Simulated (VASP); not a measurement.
# AlN: electron bands

AlN, hexagonal, space group P6₃mc (No. 186), a = 3.130 Å and c = 5.015 Å. The bands below were calculated in VASP with the TB-mBJ functional (7 × 7 × 4 k-points). Zero is the top of the valence band.

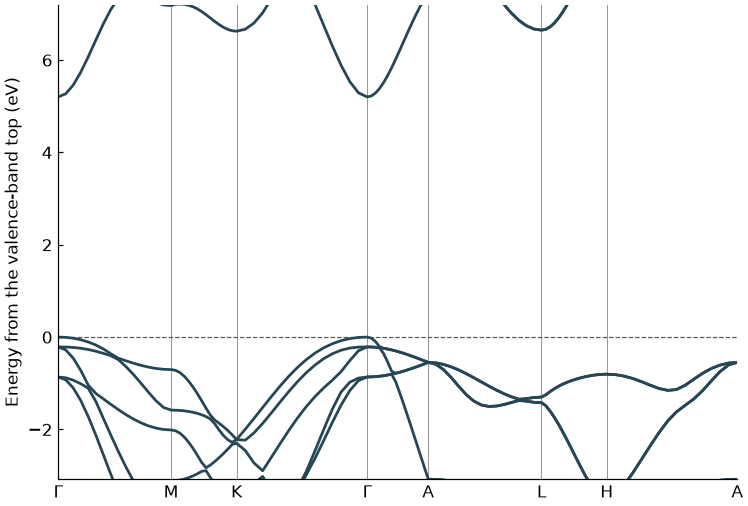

Both band edges lie at Γ on this path. The gap is 5.20 eV and direct on this path, to within 0.01 eV.

| point | highest filled (eV) | lowest empty (eV) | difference (eV) |
| --- | --- | --- | --- |
| Γ | 0.00 | 5.20 | 5.20 |
| M | −0.70 | 7.18 | 7.88 |
| K | −2.22 | 6.62 | 8.85 |
| A | −0.55 | 7.46 | 8.01 |
| L | −1.30 | 6.65 | 7.95 |
| H | −0.80 | 8.85 | 9.65 |

Some of these levels lie outside the frame of the plot.

Measured cost: 24 s on 4 MPI ranks of AMD EPYC 9R45 (Zen 5), shared host (VASP, SCF and bands, TB-mBJ, AlN, 4 atoms, k-mesh 7×7×4, cutoff 520 eV).
